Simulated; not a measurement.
# Phonon dispersion of Ac

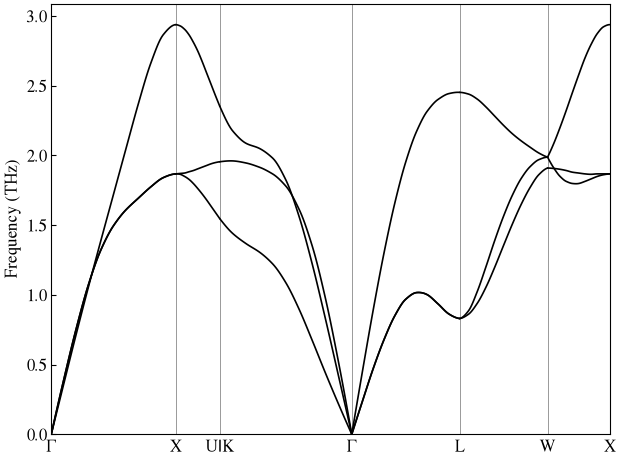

Ac in the cubic space group Fm3̄m; a = 5.311 Å. The plot shows phonons computed with LDA from force constants that density-functional perturbation theory gave on 4 × 4 × 4 wavevectors (a plane-wave cutoff of 1524 eV and 12 × 12 × 12 k-points).

There is one atom in the primitive cell, so all three branches are acoustic. The top of the dispersion is 2.94 THz, reached at X. Along Γ–L, for example, the two lowest branches coincide: they are the transverse acoustic pair, which reaches 0.83 THz at L.

| point | frequencies (THz) |
| --- | --- |
| Γ | 0.00 (3×) |
| X | 1.87 (2×), 2.94 |
| U, K | 1.55, 1.95, 2.35 |
| L | 0.83 (2×), 2.45 |
| W | 1.91, 1.99 (2×) |

Measured cost: 3.6 min on 8 threads of Intel Xeon 6975P-C (Granite Rapids), shared host (DFPT phonons, LDA, Ac, 1 atom, k-mesh 12×12×12, cutoff 1523.8 eV, q-mesh 4×4×4).
